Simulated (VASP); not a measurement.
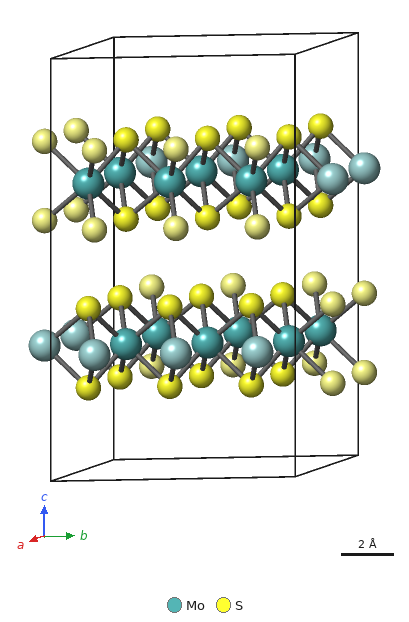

Figure 1. The structure as given in the input (ball-and-stick view of the 2 × 3 repeat of the cell, with the vacuum cut short, seen slightly off an axis; neighbours outside the cell are drawn fainter). Near neighbours in the crystal (not all of them lie inside the picture): Mo has 6 S at 2.40 to 2.41 Å; S has 3 Mo at 2.40 to 2.41 Å.

Geometry relaxation, with input and output: MoS2 (part 1 of 4)

System: MoS2 (P-3m1, 6 atoms in the cell).
Method: Kohn-Sham DFT of a periodic cell, LDA, VASP PAW LDA potentials, recommended, no spin polarisation (VASP 6.6.1).

The structure derives from a Materials Project entry.

**OSZICAR**
```
N       E                     dE             d eps       ncg     rms          rms(c)
DAV:   1     0.514324048146E+03    0.51432E+03   -0.29772E+04   280   0.164E+03
DAV:   2    -0.168763629876E+02   -0.53120E+03   -0.52150E+03   300   0.389E+02
DAV:   3    -0.505301914173E+02   -0.33654E+02   -0.33318E+02   305   0.881E+01
DAV:   4    -0.518387623301E+02   -0.13086E+01   -0.12989E+01   314   0.168E+01
DAV:   5    -0.518892508358E+02   -0.50489E-01   -0.50459E-01   313   0.312E+00    0.344E+01
DAV:   6    -0.495683387019E+02    0.23209E+01   -0.21584E+01   300   0.264E+01    0.120E+01
DAV:   7    -0.491419017591E+02    0.42644E+00   -0.77662E+00   293   0.160E+01    0.792E+00
DAV:   8    -0.488570453134E+02    0.28486E+00   -0.13557E+00   330   0.676E+00    0.228E+00
DAV:   9    -0.488590157939E+02   -0.19705E-02   -0.83708E-02   337   0.146E+00    0.918E-01
DAV:  10    -0.488528272519E+02    0.61885E-02   -0.28816E-02   330   0.106E+00    0.298E-01
DAV:  11    -0.488525664067E+02    0.26085E-03   -0.14706E-03   306   0.222E-01    0.114E-01
DAV:  12    -0.488525235124E+02    0.42894E-04   -0.24650E-04   313   0.698E-02    0.685E-02
DAV:  13    -0.488525070108E+02    0.16502E-04   -0.38735E-04   297   0.996E-02    0.352E-02
DAV:  14    -0.488525682856E+02   -0.61275E-04   -0.31387E-05   305   0.286E-02    0.160E-02
DAV:  15    -0.488526828080E+02   -0.11452E-03   -0.49319E-05   304   0.212E-02    0.142E-02
DAV:  16    -0.488528154103E+02   -0.13260E-03   -0.24516E-05   265   0.136E-02    0.978E-03
DAV:  17    -0.488528987838E+02   -0.83373E-04   -0.46369E-06   272   0.806E-03    0.427E-03
DAV:  18    -0.488529949849E+02   -0.96201E-04   -0.36871E-06   265   0.506E-03    0.254E-03
DAV:  19    -0.488530286941E+02   -0.33709E-04   -0.12334E-06   272   0.396E-03    0.203E-03
DAV:  20    -0.488530485937E+02   -0.19900E-04   -0.11441E-06   249   0.318E-03    0.111E-03
DAV:  21    -0.488530493373E+02   -0.74368E-06   -0.31383E-08   224   0.647E-04    0.701E-04
DAV:  22    -0.488530500543E+02   -0.71696E-06   -0.25537E-08   209   0.440E-04    0.286E-04
DAV:  23    -0.488530502446E+02   -0.19035E-06   -0.11220E-08   194   0.431E-04    0.210E-04
DAV:  24    -0.488530502553E+02   -0.10639E-07   -0.20275E-09   201   0.193E-04
   1 F= -.48853050E+02 E0= -.48853050E+02  d E =-.488531E+02
       N       E                     dE             d eps       ncg     rms          rms(c)
DAV:   1    -0.534598736548E+02   -0.46068E+01   -0.12581E+02   269   0.932E+01    0.352E+01
DAV:   2    -0.492300094190E+02    0.42299E+01   -0.19380E+01   301   0.331E+01    0.631E+00
DAV:   3    -0.487178133935E+02    0.51220E+00   -0.19540E+00   262   0.716E+00    0.256E+00
DAV:   4    -0.486336897045E+02    0.84124E-01   -0.47950E-01   262   0.480E+00    0.286E+00
DAV:   5    -0.486351926211E+02   -0.15029E-02   -0.35697E-02   346   0.119E+00    0.198E+00
DAV:   6    -0.486336389426E+02    0.15537E-02   -0.40532E-02   276   0.929E-01    0.328E-01
DAV:   7    -0.486328813919E+02    0.75755E-03   -0.12072E-02   315   0.772E-01    0.120E-01
DAV:   8    -0.486328923201E+02   -0.10928E-04   -0.36881E-04   322   0.125E-01    0.836E-02
DAV:   9    -0.486329740862E+02   -0.81766E-04   -0.23670E-04   269   0.626E-02    0.459E-02
DAV:  10    -0.486329709901E+02    0.30961E-05   -0.87246E-06   314   0.153E-02    0.239E-02
DAV:  11    -0.486329684489E+02    0.25411E-05   -0.46440E-05   276   0.217E-02    0.339E-02
DAV:  12    -0.486329585141E+02    0.99349E-05   -0.23889E-05   276   0.137E-02    0.186E-02
DAV:  13    -0.486329589877E+02   -0.47368E-06   -0.66682E-06   259   0.902E-03    0.585E-03
DAV:  14    -0.486329663985E+02   -0.74108E-05   -0.25728E-06   244   0.522E-03    0.694E-03
DAV:  15    -0.486329680082E+02   -0.16097E-05   -0.32656E-07   242   0.194E-03    0.477E-03
DAV:  16    -0.486329688132E+02   -0.80494E-06   -0.10892E-07   196   0.118E-03    0.256E-03
DAV:  17    -0.486329692916E+02   -0.47844E-06   -0.66259E-08   189   0.897E-04    0.701E-04
DAV:  18    -0.486329693215E+02   -0.29891E-07   -0.33161E-09   166   0.269E-04
   2 F= -.48632969E+02 E0= -.48632969E+02  d E =0.220081E+00
       N       E                     dE             d eps       ncg     rms          rms(c)
DAV:   1    -0.512192703596E+02   -0.25863E+01   -0.56268E+01   262   0.636E+01    0.172E+01
DAV:   2    -0.494945382821E+02    0.17247E+01   -0.15188E+01   302   0.280E+01    0.532E+00
DAV:   3    -0.489944661309E+02    0.50007E+00   -0.33710E+00   262   0.898E+00    0.358E+00
DAV:   4    -0.489373503386E+02    0.57116E-01   -0.38190E-01   262   0.393E+00    0.915E-01
DAV:   5    -0.489282915751E+02    0.90588E-02   -0.96829E-02   293   0.178E+00    0.699E-01
DAV:   6    -0.489289722779E+02   -0.68070E-03   -0.84921E-03   298   0.545E-01    0.280E-01
DAV:   7    -0.489290057089E+02   -0.33431E-04   -0.14391E-03   307   0.215E-01    0.174E-01
DAV:   8    -0.489290119931E+02   -0.62842E-05   -0.18566E-04   305   0.717E-02    0.742E-02
DAV:   9    -0.489290545183E+02   -0.42525E-04   -0.51033E-05   299   0.341E-02    0.282E-02
DAV:  10    -0.489291420489E+02   -0.87531E-04   -0.33153E-05   291   0.210E-02    0.107E-02
DAV:  11    -0.489292628798E+02   -0.12083E-03   -0.38739E-05   269   0.200E-02    0.250E-02
DAV:  12    -0.489293134830E+02   -0.50603E-04   -0.25532E-06   265   0.704E-03    0.107E-02
DAV:  13    -0.489293936901E+02   -0.80207E-04   -0.10669E-05   244   0.112E-02    0.643E-03
DAV:  14    -0.489294308148E+02   -0.37125E-04   -0.11685E-06   258   0.357E-03    0.276E-03
DAV:  15    -0.489294520281E+02   -0.21213E-04   -0.45023E-07   221   0.188E-03    0.118E-03
DAV:  16    -0.489294647220E+02   -0.12694E-04   -0.48139E-07   221   0.188E-03    0.186E-03
DAV:  17    -0.489294653460E+02   -0.62405E-06   -0.17762E-08   196   0.504E-04    0.152E-03
DAV:  18    -0.489294667761E+02   -0.14301E-05   -0.63914E-08   175   0.600E-04    0.227E-04
DAV:  19    -0.489294668788E+02   -0.10273E-06   -0.48128E-09   166   0.243E-04    0.171E-04
DAV:  20    -0.489294668901E+02   -0.11313E-07   -0.87570E-10   145   0.131E-04
   3 F= -.48929467E+02 E0= -.48929467E+02  d E =-.764166E-01
       N       E                     dE             d eps       ncg     rms          rms(c)
DAV:   1    -0.489297436441E+02   -0.27677E-03   -0.60286E-03   262   0.648E-01    0.201E-01
DAV:   2    -0.489295476909E+02    0.19595E-03   -0.12987E-03   294   0.258E-01    0.497E-02
DAV:   3    -0.489295091406E+02    0.38550E-04   -0.23863E-04   262   0.753E-02    0.267E-02
DAV:   4    -0.489295024593E+02    0.66814E-05   -0.36267E-05   262   0.403E-02    0.103E-02
DAV:   5    -0.489295024338E+02    0.25429E-07   -0.67962E-06   315   0.145E-02    0.118E-02
DAV:   6    -0.489295021341E+02    0.29968E-06   -0.23684E-06   244   0.747E-03    0.266E-03
DAV:   7    -0.489295021725E+02   -0.38372E-07   -0.40380E-07   236   0.450E-03
   4 F= -.48929502E+02 E0= -.48929502E+02  d E =-.764519E-01
       N       E                     dE             d eps       ncg     rms          rms(c)
DAV:   1    -0.490006113157E+02   -0.71109E-01   -0.21721E+00   269   0.104E+01    0.232E+00
DAV:   2    -0.489569740026E+02    0.43637E-01   -0.32381E-01   308   0.396E+00    0.106E+00
DAV:   3    -0.489490347269E+02    0.79393E-02   -0.28751E-02   299   0.859E-01    0.353E-01
DAV:   4    -0.489479188398E+02    0.11159E-02   -0.73827E-03   269   0.538E-01    0.401E-01
DAV:   5    -0.489480526384E+02   -0.13380E-03   -0.29910E-04   344   0.995E-02    0.174E-01
DAV:   6    -0.489479875956E+02    0.65043E-04   -0.75576E-04   283   0.116E-01    0.387E-02
DAV:   7    -0.489479890094E+02   -0.14138E-05   -0.11193E-04   300   0.704E-02    0.128E-02
DAV:   8    -0.489479976438E+02   -0.86345E-05   -0.38027E-06   321   0.104E-02    0.941E-03
DAV:   9    -0.489480073650E+02   -0.97211E-05   -0.17066E-06   244   0.516E-03    0.449E-03
DAV:  10    -0.489480081922E+02   -0.82720E-06   -0.13165E-07   232   0.170E-03    0.225E-03
DAV:  11    -0.489480167268E+02   -0.85346E-05   -0.23659E-06   237   0.417E-03    0.185E-03
DAV:  12    -0.489480185992E+02   -0.18724E-05   -0.30439E-07   225   0.153E-03    0.151E-03
DAV:  13    -0.489480200013E+02   -0.14021E-05   -0.29317E-07   212   0.165E-03    0.990E-04
DAV:  14    -0.489480206860E+02   -0.68470E-06   -0.79387E-08   210   0.918E-04    0.136E-03
DAV:  15    -0.489480207865E+02   -0.10055E-06   -0.77786E-09   180   0.381E-04    0.521E-04
DAV:  16    -0.489480211318E+02   -0.34527E-06   -0.35362E-08   188   0.484E-04    0.282E-04
DAV:  17    -0.489480211867E+02   -0.54857E-07   -0.42639E-09   180   0.198E-04
   5 F= -.48948021E+02 E0= -.48948021E+02  d E =-.185190E-01
       N       E                     dE             d eps       ncg     rms          rms(c)
DAV:   1    -0.492396881229E+02   -0.29167E+00   -0.11376E+01   276   0.237E+01    0.535E+00
DAV:   2    -0.490111908866E+02    0.22850E+00   -0.16440E+00   300   0.891E+00    0.238E+00
DAV:   3    -0.489705514754E+02    0.40639E-01   -0.14956E-01   299   0.196E+00    0.790E-01
DAV:   4    -0.489649896067E+02    0.55619E-02   -0.37941E-02   269   0.125E+00    0.942E-01
DAV:   5    -0.489655924394E+02   -0.60283E-03   -0.18894E-03   336   0.251E-01    0.364E-01
DAV:   6    -0.489651914722E+02    0.40097E-03   -0.36833E-03   283   0.260E-01    0.953E-02
DAV:   7    -0.489651783626E+02    0.13110E-04   -0.58969E-04   292   0.161E-01    0.287E-02
DAV:   8    -0.489652046066E+02   -0.26244E-04   -0.19098E-05   306   0.241E-02    0.223E-02
DAV:   9    -0.489652335735E+02   -0.28967E-04   -0.90420E-06   276   0.129E-02    0.116E-02
DAV:  10    -0.489652339086E+02   -0.33510E-06   -0.61028E-07   272   0.380E-03    0.530E-03
DAV:  11    -0.489652554099E+02   -0.21501E-04   -0.89967E-06   237   0.867E-03    0.724E-03
DAV:  12    -0.489652579252E+02   -0.25153E-05   -0.50762E-07   258   0.250E-03    0.372E-03
DAV:  13    -0.489652622406E+02   -0.43153E-05   -0.16583E-06   237   0.357E-03    0.263E-03
DAV:  14    -0.489652632116E+02   -0.97105E-06   -0.20188E-07   210   0.183E-03    0.279E-03
DAV:  15    -0.489652637012E+02   -0.48961E-06   -0.58261E-08   196   0.912E-04    0.183E-03
DAV:  16    -0.489652641028E+02   -0.40155E-06   -0.63421E-08   188   0.104E-03    0.508E-04
DAV:  17    -0.489652643057E+02   -0.20289E-06   -0.16876E-08   180   0.465E-04    0.481E-04
DAV:  18    -0.489652643813E+02   -0.75612E-07   -0.58242E-09   187   0.285E-04
   6 F= -.48965264E+02 E0= -.48965264E+02  d E =-.357622E-01
       N       E                     dE             d eps       ncg     rms          rms(c)
DAV:   1    -0.489655329153E+02   -0.26861E-03   -0.20840E-01   248   0.399E+00    0.334E-01
DAV:   2    -0.489655247985E+02    0.81168E-05   -0.98930E-03   293   0.712E-01    0.976E-02
DAV:   3    -0.489653746582E+02    0.15014E-03   -0.10677E-03   314   0.178E-01    0.621E-02
DAV:   4    -0.489653523814E+02    0.22277E-04   -0.21620E-04   306   0.913E-02    0.178E-02
DAV:   5    -0.489653504732E+02    0.19082E-05   -0.19148E-05   372   0.287E-02    0.129E-02
DAV:   6    -0.489653507646E+02   -0.29141E-06   -0.50416E-06   288   0.114E-02    0.863E-03
DAV:   7    -0.489653507170E+02    0.47551E-07   -0.88178E-07   258   0.474E-03
   7 F= -.48965351E+02 E0= -.48965351E+02  d E =-.863358E-04
       N       E                     dE             d eps       ncg     rms          rms(c)
DAV:   1    -0.489654331658E+02   -0.82401E-04   -0.31213E-02   248   0.154E+00    0.130E-01
DAV:   2    -0.489654326811E+02    0.48462E-06   -0.14859E-03   293   0.275E-01    0.385E-02
DAV:   3    -0.489654090394E+02    0.23642E-04   -0.16338E-04   314   0.695E-02    0.240E-02
DAV:   4    -0.489654059758E+02    0.30636E-05   -0.32567E-05   283   0.356E-02    0.682E-03
DAV:   5    -0.489654061422E+02   -0.16644E-06   -0.28471E-06   331   0.111E-02    0.506E-03
DAV:   6    -0.489654063607E+02   -0.21845E-06   -0.78348E-07   265   0.446E-03    0.334E-03
DAV:   7    -0.489654065908E+02   -0.23016E-06   -0.94292E-08   194   0.178E-03    0.102E-03
DAV:   8    -0.489654067248E+02   -0.13395E-06   -0.52455E-08   173   0.156E-03    0.611E-04
DAV:   9    -0.489654067966E+02   -0.71775E-07   -0.92328E-09   180   0.609E-04
   8 F= -.48965407E+02 E0= -.48965407E+02  d E =-.142415E-03
       N       E                     dE             d eps       ncg     rms          rms(c)
DAV:   1    -0.489654485459E+02   -0.41821E-04   -0.45592E-02   248   0.181E+00    0.702E-02
DAV:   2    -0.489656274946E+02   -0.17895E-03   -0.21833E-03   272   0.309E-01    0.314E-02
DAV:   3    -0.489656119456E+02    0.15549E-04   -0.69607E-05   308   0.573E-02    0.208E-02
DAV:   4    -0.489656113208E+02    0.62477E-06   -0.18392E-05   305   0.239E-02    0.945E-03
DAV:   5    -0.489656112728E+02    0.48056E-07   -0.13559E-06   313   0.959E-03    0.547E-03
DAV:   6    -0.489656112187E+02    0.54092E-07   -0.39901E-07   296   0.422E-03
   9 F= -.48965611E+02 E0= -.48965611E+02  d E =-.204422E-03
```

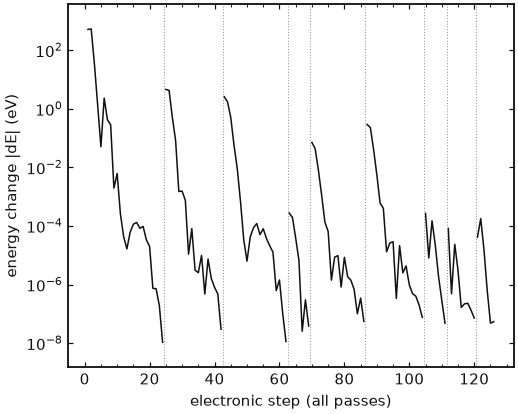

Figure 2. Convergence of the self-consistent field: energy change |dE| against the electronic step. Each stretch between dotted lines is the SCF of one geometry step of a relaxation. The 9 ionic steps take 6 to 24 electronic steps each. The density is held fixed in the first few steps, and dE rises again when its update begins.

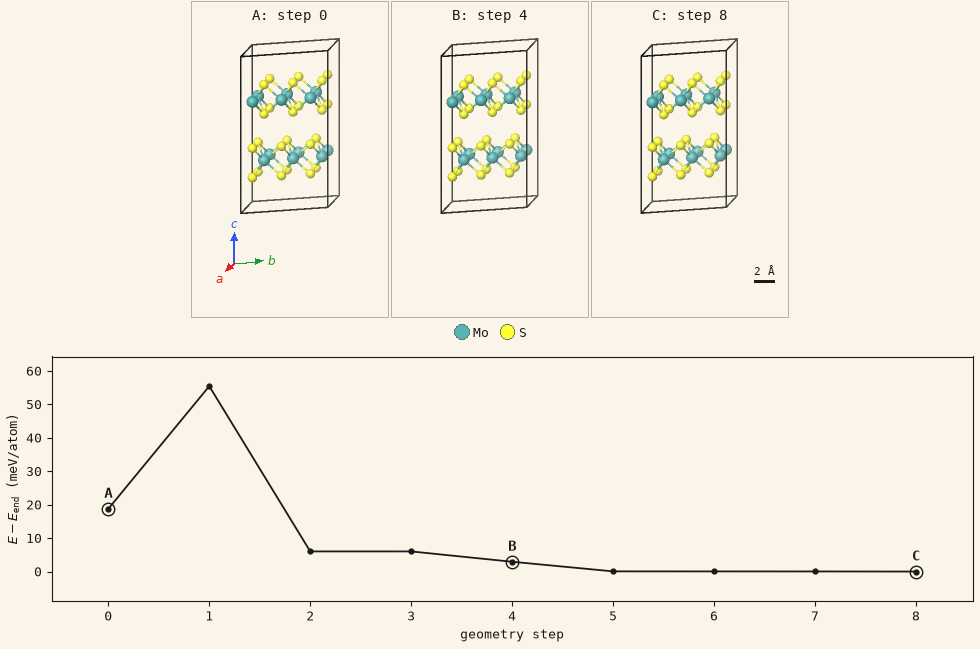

Figure 3. Frames of the relaxation (ball-and-stick view of the 2 × 3 repeat of the cell, with the vacuum cut short, seen slightly off an axis) above the curves, on which the letters mark them (steps are counted from 0).

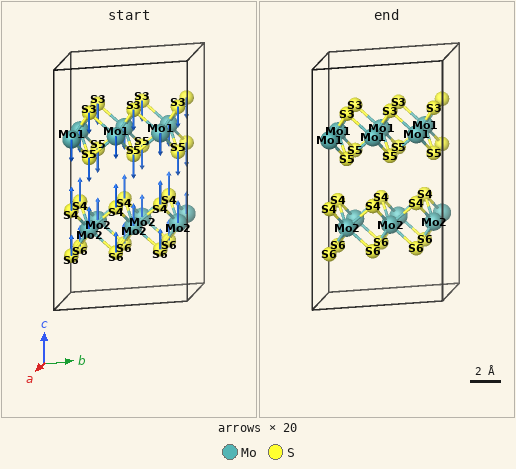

Figure 4. Before (left) and after (right) the relaxation, at one scale (ball-and-stick view of the 2 × 3 repeat of the cell, with the vacuum cut short, seen slightly off an axis). The blue arrows give the displacements (without the part carried along by the change of the cell), magnified 20 times. The largest moves relative to the cell, 0.083 Å, are those of S4 and S5. By element the largest moves are S 0.083 Å, Mo 0.078 Å. In the plane the drawn cell goes a 6.369 → 6.228 Å (−2.2 %), b 9.554 → 9.342 Å (−2.2 %). Distances before and after: Mo1–S5 2.406 → 2.378 Å, Mo1–S3 2.405 → 2.377 Å. The space group stays P-3m1 (No. 164). After 8 geometry steps the energy has fallen by 18.8 meV per atom. Largest force component: 0.39 eV/Å at the start, 0.048 eV/Å at the end. (Atoms are counted from 1 in the order of the input.)

**Parts of OUTCAR**
```
SYSTEM = MoS2
   PREC = Accurate
   ENCUT = 600
   EDIFF = 1E-7
   ISMEAR = -1
   LREAL = .FALSE.
   LASPH = .TRUE.
   NELM = 100
   ISIF = 8
   IBRION = 2
   NSW = 80
   EDIFFG = -0.05

 ion  position               nearest neighbor table
   1  0.667  0.333  0.149-   3 2.40   3 2.40   3 2.40   5 2.41   5 2.41   5 2.41
   2  0.333  0.667  0.851-   6 2.40   6 2.40   6 2.40   4 2.41   4 2.41   4 2.41
   3  0.333  0.667  0.220-   1 2.40   1 2.40   1 2.40
   4  0.667  0.333  0.923-   2 2.41   2 2.41   2 2.41
   5  0.333  0.667  0.077-   1 2.41   1 2.41   1 2.41
   6  0.667  0.333  0.780-   2 2.40   2 2.40   2 2.40

  LATTYP: Found a hexagonal cell.
 ALAT       =     3.1845414600
 C/A-ratio  =     6.8049152420

  Lattice vectors:

 A1 = (   3.1845414600,   0.0000000000,   0.0000000000)
 A2 = (  -1.5922707300,   2.7578938000,   0.0000000000)
 A3 = (   0.0000000000,   0.0000000000,  21.6705347200)

Analysis of symmetry for initial positions (statically):
=====================================================================
 Subroutine PRICEL returns:
 Original cell was already a primitive cell.

 Routine SETGRP: Setting up the symmetry group for a
 hexagonal supercell.

 Subroutine GETGRP returns: Found 12 space group operations
 (whereof 12 operations were pure point group operations)
 out of a pool of 24 trial point group operations.

The static configuration has the point symmetry D_3d.

Analysis of symmetry for dynamics (positions and initial velocities):
=====================================================================
 Subroutine PRICEL returns:
 Original cell was already a primitive cell.

 Routine SETGRP: Setting up the symmetry group for a
 hexagonal supercell.

 Subroutine GETGRP returns: Found 12 space group operations
 (whereof 12 operations were pure point group operations)
 out of a pool of 24 trial point group operations.

The dynamic configuration has the point symmetry D_3d.

 Subroutine INISYM returns: Found 12 space group operations
 (whereof 12 operations are pure point group operations),
 and found     1 'primitive' translations

----------------------------------------------------------------------------------------

                                     Primitive cell

  volume of cell :     190.3242

  direct lattice vectors                    reciprocal lattice vectors
     3.184541460  0.000000000  0.000000000     0.314016951  0.181297772  0.000000000
    -1.592270730  2.757893800  0.000000000     0.000000000  0.362595543  0.000000000
     0.000000000  0.000000000 21.670534720     0.000000000  0.000000000  0.046145608

  length of vectors
     3.184541460  3.184541457 21.670534720     0.362595543  0.362595543  0.046145608

  position of ions in fractional coordinates (direct lattice)
     0.666666667  0.333333333  0.148839770
     0.333333333  0.666666667  0.851160230
     0.333333333  0.666666667  0.220374610
     0.666666667  0.333333333  0.922749000
     0.333333333  0.666666667  0.077251000
     0.666666667  0.333333333  0.779625390

  ion indices of the primitive-cell ions
   primitive index   ion index
                 1           1
                 2           2
                 3           3
                 4           4
                 5           5
                 6           6

----------------------------------------------------------------------------------------

 KPOINTS: regular mesh

Automatic generation of k-mesh.
 Grid dimensions read from file:
 generate k-points for:    4    4    1

 Generating k-lattice:
```

The LDA cell relaxation behind this (6 atoms in its input) took 5 min (wall time) on one MPI rank of Intel Xeon Platinum 8259CL (Skylake/Cascade Lake). Command: `mpirun -np 1 vasp_std > vasp.out`. The host was shared with other jobs.
